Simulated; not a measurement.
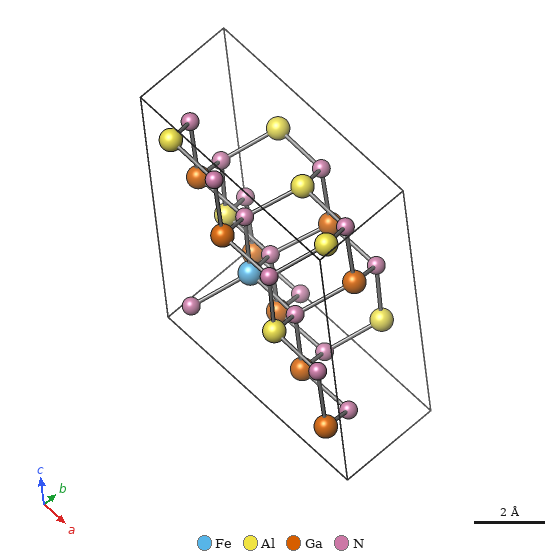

A ball-and-stick rendering, viewed slightly off an axis. The edges of the supercell are marked. The host is AlGaN2, in a cell of 32 sites, and the cell is neutral.

> What imperfection does the supercell contain?

Iron on an aluminium site (a substitutional impurity). It is bonded to four N in a tetrahedral arrangement at about 2.0 Å.

Theory: DFT PBE, scalar-relativistic, plane waves, PAW. Numerical settings: plane-wave cutoff 420 eV, a 2×2×2 k-point grid, Gaussian smearing of 0.01 eV, collinear spins.

> Does a spin moment come with the defect?

Yes, 5.0 μB in the cell.

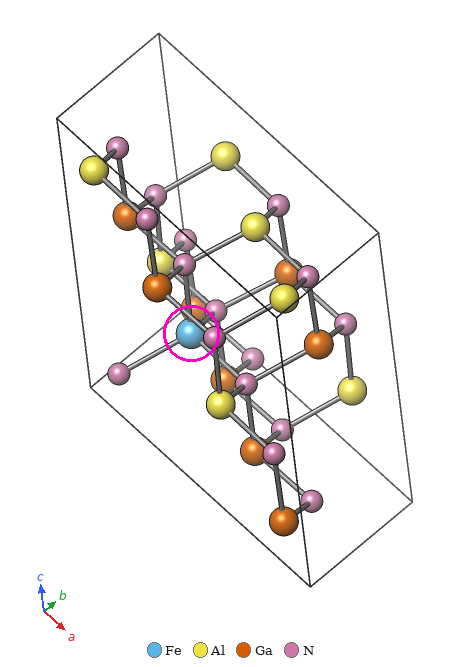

The same cell with a ring at the defect's site.

The atoms were relaxed in the host's cell with DFT PBE, scalar-relativistic, plane waves, PAW.

Timing: the PBE relaxation behind this (32 atoms in its input) took 19 s of wall time on 4 threads of Intel Xeon 6975P-C (Granite Rapids), with a peak memory of 1.4 GiB. The machine was shared, and the program was a development build.
